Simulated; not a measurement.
# Single-point calculation, with input and output: YSe2 (charge −0.2)

YSe2 (Immm, 6 atoms in the cell, total charge −0.2), computed with DFT PBEsol, scalar-relativistic, plane waves, PAW, no spin polarisation.

The structure derives from a Materials Project entry. Figures and captions count atoms from 1; the log counts them from 0 in places.

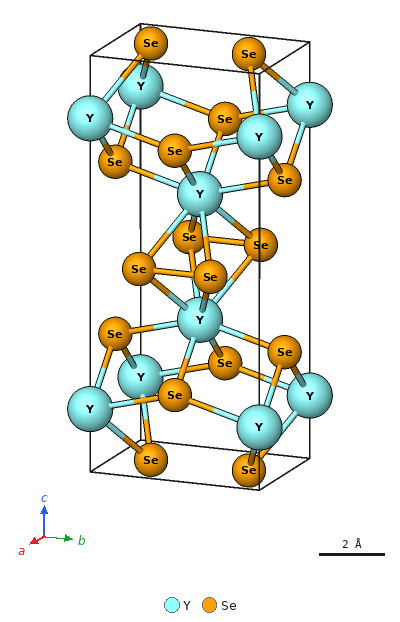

Fig. 1: The structure as given in the input (ball-and-stick view of the cell 2 times as large as that of the calculation, set on its symmetry axes, seen at an oblique angle).

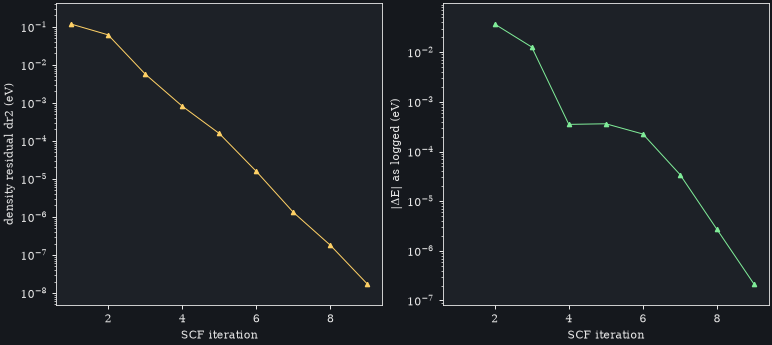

Fig. 2: Convergence of the self-consistent field: density residual dr2 and size of the energy change against the SCF iteration. The residual falls at every step.

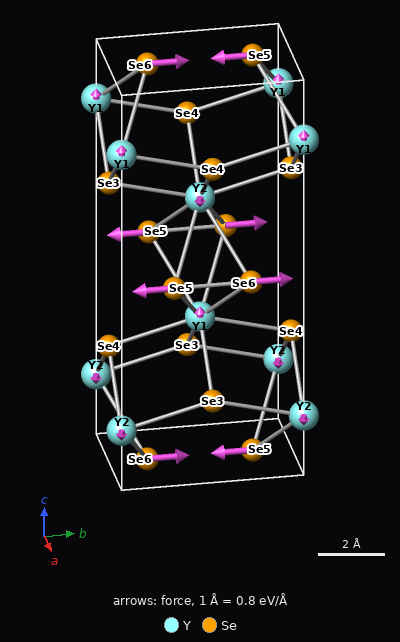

Fig. 3: Forces on the atoms as pink arrows (ball-and-stick view of the cell 2 times as large as that of the calculation, set on its symmetry axes, seen at an oblique angle; atoms are numbered from 1 in the order of the input); the smallest are left out. The largest act on Se5, Se6 (1.05 eV/Å). The geometry is not a stationary point of this energy.

These pictures come from the run below.

## The input
```yaml
crystal:
  lattice:
    - [4.07942176, 0.0, 0.0]
    - [0.0, -5.67272272, 0.0]
    - [-2.03971088, 2.83636136, -6.68199423]
  atoms:
    - { symbol: "Y", position: [0.15080919, 0.15080919, 0.30161838] }
    - { symbol: "Y", position: [0.84919081, 0.84919081, 0.69838162] }
    - { symbol: Se, position: [0.79339413, 0.29339413, 0.58678826] }
    - { symbol: Se, position: [0.20660587, 0.70660587, 0.41321174] }
    - { symbol: Se, position: [0.5, 0.21078161, 0.0] }
    - { symbol: Se, position: [0.5, 0.78921839, 0.0] }
total_charge: -0.2
basis:
  ecutwfc: 420
  fft_grid_basis: typed
kpoints:
  mp_grid: { grid: [6, 6, 6] }
hamiltonian:
  xc: pbesol
  pseudopotentials: { kind: paw }
scf:
  occupations: { method: gaussian, width: 0.05 }
output:
  forces: true
  stress: true
  eigenvalues: true
  bader: true
  write_density: true
  volumetric_format: npy
```

Launched with:
```bash
dft run input.yaml --threads 2 --pin off --max-ram 4096MiB --backend cpu --events-out ev --progress --plain --runs-dir out
```

## Output
```
Engine: dft, x86_64-unknown-linux-gnu
Pseudopotentials: kind: paw
Pseudopotential: Y, paw, valence charge 11, recommended cutoff 420 eV (normal), Y.paw
Pseudopotential: Se, paw, valence charge 16, recommended cutoff 420 eV (normal), Se.paw
Functional definition: PBEsol
  exchange = pbesol_x
  correlation = pbesol_c
Crystal: 6 atoms, lattice volume = 154.631 Å³
Basis set: ecut = 420 eV, 3029 PW (Γ), exchange–correlation on 60×80×108 points (8 copies of the dense FFT grid, shifted against one another)
Bands: 52, of which v1, the nominal top of the filled ones, is band 43 counted from 1 (42 counted from 0)
Symmetry: 8 space group operations
Space group: Immm (ITA 71), of the structure as read, at distance tolerance 5.4e-5 Å
k-points: 46 of 216
Non-local potential: Y, projectors of the file, l = 0: 3, l = 1: 2, l = 2: 2, l = 3: 1
Non-local potential: Se, projectors of the file, l = 0: 2, l = 1: 2, l = 2: 3, l = 3: 1
PAW form: soft (Blöchl's): semilocal exchange-correlation on the pseudo side does not see the compensation charge
PAW frozen core: Y, regenerated for the run's functional, and the local potential with it (the file was generated under x = pbe(κ = 0.804, μ = 0.2195149727645171), c = pbe(β = 0.06672455060314922))
PAW frozen core: Se, regenerated for the run's functional, and the local potential with it (the file was generated under x = pbe(κ = 0.804, μ = 0.2195149727645171), c = pbe(β = 0.06672455060314922))
PAW one-centre angular grid: Y, 590 points (default); XC on 64 Gauss nodes
PAW one-centre angular grid: Se, 590 points (default); XC on 64 Gauss nodes
Initial density: superposition of atomic densities (neutral atoms scaled as one to the charged cell's electrons: chi_scale 0, normalization atom), corrected by the library's trained network
Initial wavefunctions: pseudopotential atomic-orbital guess
Functional: x = pbesol(κ = 0.804, μ = 0.12345679012345678), c = pbesol(β = 0.046)
SCF iter   1: F=—  HF=-29294.630226 eV  |F-HF|=—  |Δ(HF+E_count)|=         —  Δρ=7.41e-3  dr2=1.19e-1  ethr=1.77e-3  ⟨swp⟩=6.1  Hψ=8691  notcnv=0
preconditioner: auto → LDOS  [metal: Δε(μ)=0.028 eV  Ē_g=8.363 eV  σ=0.050 eV  W_gap=0.29  n_scr=38 (ndim 8)  ℏωp=16.4 eV  f_vac=0.024  D(μ)=2.56/eV (n_scr^D=10)  β→1.0]
SCF iter   2: F=—  HF=-29294.593311 eV  |F-HF|=—  |Δ(HF+E_count)|=   3.69e-2  Δρ=5.14e-3  dr2=6.19e-2  ethr=1.38e-4  ⟨swp⟩=2.6  Hψ=5033  notcnv=0  defer=155
SCF iter   3: F=—  HF=-29294.580574 eV  |F-HF|=—  |Δ(HF+E_count)|=   1.27e-2  Δρ=1.45e-3  dr2=5.77e-3  ethr=7.18e-5  ⟨swp⟩=2.1  Hψ=4475  notcnv=0  defer=155
SCF iter   4: F=—  HF=-29294.580222 eV  |F-HF|=—  |Δ(HF+E_count)|=   3.52e-4  Δρ=6.17e-4  dr2=8.23e-4  ethr=6.69e-6  ⟨swp⟩=2.8  Hψ=3756  notcnv=0  defer=155
SCF iter   5: F=—  HF=-29294.580584 eV  |F-HF|=—  |Δ(HF+E_count)|=   3.62e-4  Δρ=3.76e-4  dr2=1.57e-4  ethr=9.55e-7  ⟨swp⟩=2.0  Hψ=2877  notcnv=0  defer=155
SCF iter   6: F=—  HF=-29294.580810 eV  |F-HF|=—  |Δ(HF+E_count)|=   2.25e-4  Δρ=1.40e-4  dr2=1.58e-5  ethr=1.82e-7  ⟨swp⟩=2.0  Hψ=3158  notcnv=0  defer=155
SCF iter   7: F=—  HF=-29294.580844 eV  |F-HF|=—  |Δ(HF+E_count)|=   3.44e-5  Δρ=3.96e-5  dr2=1.32e-6  ethr=1.84e-8  ⟨swp⟩=2.0  Hψ=3060  notcnv=0  defer=155
SCF iter   8: F=—  HF=-29294.580847 eV  |F-HF|=—  |Δ(HF+E_count)|=   2.69e-6  Δρ=1.19e-5  dr2=1.79e-7  ethr=1.53e-9  ⟨swp⟩=3.0  Hψ=4223  notcnv=0  defer=155
SCF iter   9: F=-29294.580847 eV  HF=-29294.580847 eV  |F-HF|=1.96e-9  |Δ(HF+E_count)|=   2.13e-7  Δρ=2.93e-6  dr2=1.70e-8  ethr=1.16e-10  ⟨swp⟩=8.7  Hψ=10079  notcnv=0
SCF 1 converged in 9 iterations: F = -29294.580847 eV  dr2 = 1.70e-8
  greatest PAW one-centre occupation: 1.000 electrons in one spin orbital (limit 2), on the Se atom at site 5 (counted from 0), in its partial waves of l = 2
SCF converged after 9 iterations
Free energy (F): -29294.580847 eV
Harris-Foulkes:  -29294.580847 eV  (|F-HF|=1.96e-9)
Internal energy: -29294.577724 eV  (E = F + TS)
E sigma→0 (E₀):  -29294.579286 eV
Entropy (-TS):   -0.003123 eV (-0.520 meV/atom)
Fermi energy:    9.239977 eV
--- Per-component energies (eV) ---
  E_band       = -1716.732675
  E_kinetic    = 1088.086993
  E_local      = -11074.448374  (includes V_loc(G=0)·N_el)
  E_nonlocal   = -2269.562486
  E_hartree    = 5285.026212
  E_xc         = -761.720411
  E_vxc        = -795.221887  (∫ρ·V_xc dr)
  E_paw        = -13016.904284  (= ΣΔE_a)
  E_vpaw       = 764.363635  (= ΣTr[D̂ρ^β])
  E_aug_tail   = -0.002392  (compensation charges beyond the density's cutoff)
  E_ewald      = -8549.384329
  E_core_change = 4.331347  (= ΣΔE_core)
  E_smearing   = -0.003123  (= −TS)
  E_closure    = -0.000000  (closes the sum)
  E_deformation_potential = -3.089980  (in the stress; not in F)
  Σ components = -29294.580847   (vs F -29294.580847, Δ=0.00e0)
--- Forces (eV/Å), atoms counted from 1 ---
  atom   1  Y     -0.00000000     0.00000000     0.27148841
  atom   2  Y      0.00000000     0.00000000    -0.27148841
  atom   3  Se    -0.00000000     0.00000000     0.04088478
  atom   4  Se     0.00000000     0.00000000    -0.04088478
  atom   5  Se    -0.00000000    -1.05452996     0.00000000
  atom   6  Se     0.00000000     1.05452996    -0.00000000
  max |Σ_I F_I| component: 0.00e0 eV/Å
--- Stress (GPa, compression-positive) ---
       -3.508252       0.000000      -0.000000
        0.000000      -1.090880       0.000000
       -0.000000       0.000000      -3.369476
  P = ⅓ Tr σ = -2.6562 GPa (-26.562 kbar)
--- Band table (eV; the first three rows and the last of 46) ---
  k-point 0: bands = ["-39.0280", "-38.9499", "-38.9375", "-38.9293", "-38.9137", "-38.9056", "-38.7370", "-38.7346", "-38.7342", "-38.7318", "-37.6772", "-37.6769", "-37.6733", "-37.6731", "-37.6639", "-37.6638", "-37.6620", "-37.6610", "-37.6571", "-37.6569", "-33.6166", "-33.6093", "-13.7690", "-13.6484", "-13.6182", "-13.6041", "-13.5961", "-13.5873", "-5.6945", "-3.3924", "-2.7767", "-2.3737", "3.4951", "3.9734", "5.2663", "5.5359", "6.8018", "6.8562", "7.6602", "7.8900", "8.1840", "8.4228", "8.5248", "9.9985", "11.1578", "11.5962", "11.8074", "12.0508", "12.0532", "12.4539", "12.6485", "12.6630"]
  k-point 1: bands = ["-39.0280", "-38.9499", "-38.9375", "-38.9293", "-38.9137", "-38.9056", "-38.7370", "-38.7346", "-38.7342", "-38.7318", "-37.6772", "-37.6769", "-37.6733", "-37.6731", "-37.6639", "-37.6638", "-37.6620", "-37.6610", "-37.6571", "-37.6569", "-33.6162", "-33.6098", "-13.7616", "-13.6563", "-13.6207", "-13.6072", "-13.5929", "-13.5848", "-5.6795", "-3.4223", "-2.7802", "-2.3733", "3.5181", "4.1609", "5.2829", "5.5565", "6.7072", "6.8124", "7.5586", "7.5627", "8.1988", "8.3062", "8.5889", "9.8632", "11.3190", "11.5778", "11.6411", "12.0808", "12.5616", "12.5879", "12.6730", "12.8784"]
  k-point 2: bands = ["-39.0280", "-38.9499", "-38.9375", "-38.9293", "-38.9137", "-38.9056", "-38.7370", "-38.7346", "-38.7342", "-38.7318", "-37.6772", "-37.6769", "-37.6733", "-37.6731", "-37.6639", "-37.6638", "-37.6620", "-37.6610", "-37.6571", "-37.6569", "-33.6149", "-33.6110", "-13.7418", "-13.6771", "-13.6250", "-13.6110", "-13.5891", "-13.5805", "-5.6486", "-3.4824", "-2.7871", "-2.3724", "3.5966", "4.5998", "5.3180", "5.5990", "6.4051", "6.8422", "6.8912", "7.3944", "8.0783", "8.2296", "8.6892", "9.6451", "11.2419", "11.6105", "11.7430", "12.4922", "12.7630", "12.8275", "12.8394", "12.9722"]
  k-point 45: bands = ["-39.0259", "-38.9518", "-38.9371", "-38.9288", "-38.9142", "-38.9060", "-38.7371", "-38.7347", "-38.7340", "-38.7317", "-37.6769", "-37.6769", "-37.6732", "-37.6732", "-37.6642", "-37.6642", "-37.6615", "-37.6615", "-37.6568", "-37.6568", "-33.6093", "-33.6066", "-13.7465", "-13.7232", "-13.7032", "-13.6453", "-13.5973", "-13.5915", "-5.2948", "-2.8535", "-2.8472", "-2.7960", "3.9931", "4.9887", "5.2733", "5.3640", "5.5761", "5.7494", "6.8526", "6.9055", "7.1753", "7.7002", "7.9232", "9.2783", "11.5394", "11.8481", "12.3126", "12.3635", "12.7733", "12.9661", "13.0034", "13.8106"]
--- Bader charges: 6 sites ---
  site symbol  charge [e]  shift [e]
     0      Y      1.8065     0.0000
     1      Y      1.8065     0.0000
     2     Se     -1.1993     0.0000
     3     Se     -1.1993     0.0000
     4     Se     -0.7072     0.0000
     5     Se     -0.7072     0.0000
  estimated error of the sums over rays = 3.7e-4 e
```

## Results in brief

| quantity | value |
| --- | --- |
| outcome | converged |
| space group (tolerance 0.01 Å) | Immm (71) |
| electrons treated | 86.200 |
| free energy | −29294.5808 eV |
| Fermi energy | 9.240 eV |
| gap on the k-point mesh | none (metallic) |
| pressure | −2.66 GPa |
| largest force (length of the vector) | 1.055 eV/Å |
| hardware | 2 threads of Intel Xeon @ 2.70GHz, 189 GiB of memory available, shared host |
| wall time | 39 s (CPU time 77 s) |
| peak memory | 0.62 GiB |
